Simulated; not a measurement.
# Relaxation around a Si interstitial in Si

A Si interstitial in Si, a crystal with space group Fd3̄m: charge state +2, in a supercell of 55 atoms. The atoms were relaxed with PBEsol.

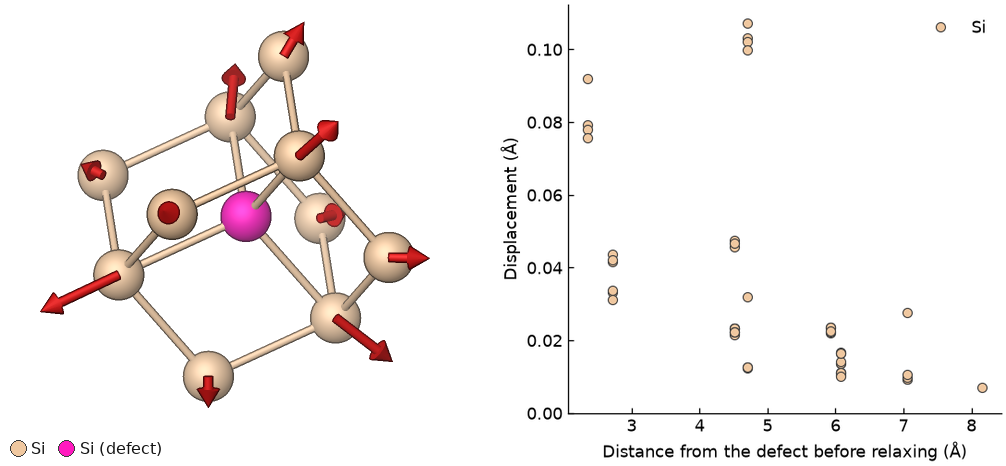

Left: the surroundings of the defect before relaxing, with arrows 16 times as long as the displacements. Right: how far each other atom moves.

The nearest neighbours of the Si atom are four Si. Their distance from it grows from 2.35 to 2.43 Å on average. The largest displacement of another atom is 0.11 Å; beyond 5.8 Å, half the shortest distance between a defect and its periodic image, no atom moves by more than 0.03 Å.

Measured cost: 57 s on 2 threads of Arm Neoverse V2, shared host (relaxation of atoms, PBEsol, Si, 55 atoms, charge +2, k-mesh 1×1×1, cutoff 420 eV).
